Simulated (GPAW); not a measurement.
# Bands of TlCl along high-symmetry lines

TlCl (space group Pm3̄m, No. 221); a = 3.834 Å. The bands below were calculated in GPAW with the LDA functional (a plane-wave cutoff of 450 eV). Dots are the computed points. Zero is the top of the valence band.

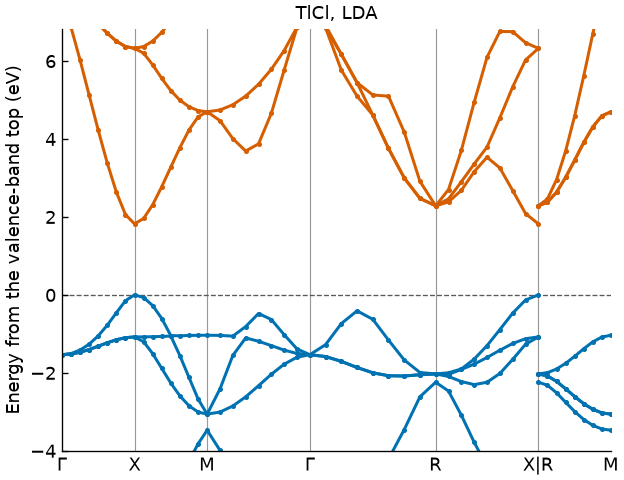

**Where on the path does the valence band peak?** At X.

**Where is the bottom of the conduction band?** At X.

**Is the gap on this path direct, and how large is it?** Direct, 1.82 eV.

Gaps from LDA tend to fall short of measured ones, often by a third or more. Spin–orbit coupling is left out; with Tl in the crystal it would split and shift some of these bands, gaps included.

Wall times in the study that this comes from, which may hold more runs than are used here (GPAW, LDA, TlCl, 2 atoms, cutoff 450 eV), all on 4 MPI ranks of Intel Xeon 6975P-C (Granite Rapids), shared host:

| run | k-mesh | wall time |
| --- | --- | --- |
| SCF | 6×6×6 | 5.7 s |
| bands | – | 8.1 s |

Each time is that of one step. Some steps read the files of earlier runs, which need not all be listed here.
